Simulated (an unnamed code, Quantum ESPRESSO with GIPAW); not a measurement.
# ¹⁷O MAS NMR of BaTiO₃ at two fields

BaTiO₃ (space group P4/mmm, No. 123). The magnetic shielding tensors come from a GIPAW calculation (PBEsol, Quantum ESPRESSO), with the atoms as given. The field gradients at the nuclei come from a PBEsol calculation by the unnamed code on the same atoms. ¹⁷O has spin 5/2. Drawn is its central transition under fast spinning, to second order in the quadrupolar coupling, with 0.25 ppm of broadening; dotted lines mark the isotropic shifts.

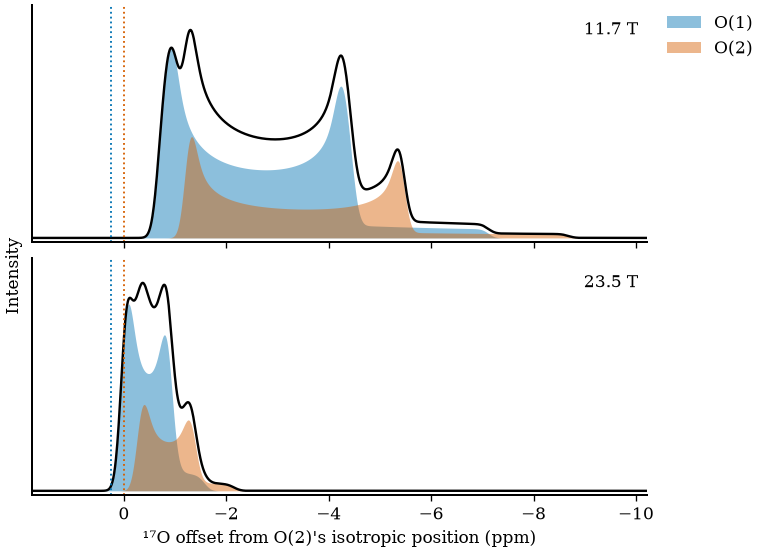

```
site                            neighbours  atoms in the computed cell  offset (ppm)  C_Q (MHz)     η
O(1)  two Ti and four Ba at 2.00 to 2.83 Å                           2           0.3       1.50  0.06
O(2)  two Ti and four Ba at 2.01 to 2.83 Å                           1           0.0       1.63  0.00
```

Each site gives one such line: its steps and horns come from crystallites in all orientations, not from several sites. The second-order effect pulls the line to the right of its isotropic position, the centre of gravity of O(2) by 3.5 ppm at 11.7 T and by 0.9 ppm at 23.5 T. In ppm it falls with the square of the field, so the width shrinks by the same factor, 4.0. NMR of BaTiO₃ has been measured on another structure (P4mm).

Wall times in the study that this comes from, which may hold more runs than are used here (PBEsol, BaTiO3, 5 atoms, k-mesh 7×7×7), on shared hosts:

| program | run | cutoff | hardware | wall time |
| --- | --- | --- | --- | --- |
| unnamed code | SCF and fields at the nuclei | 420 eV | 4 threads of Arm Neoverse V1 | 1.3 s |

Each time is that of one step. Some steps read the files of earlier runs, which need not all be listed here.

[This study's Quantum ESPRESSO runs used a patched development version (8.0dev).]
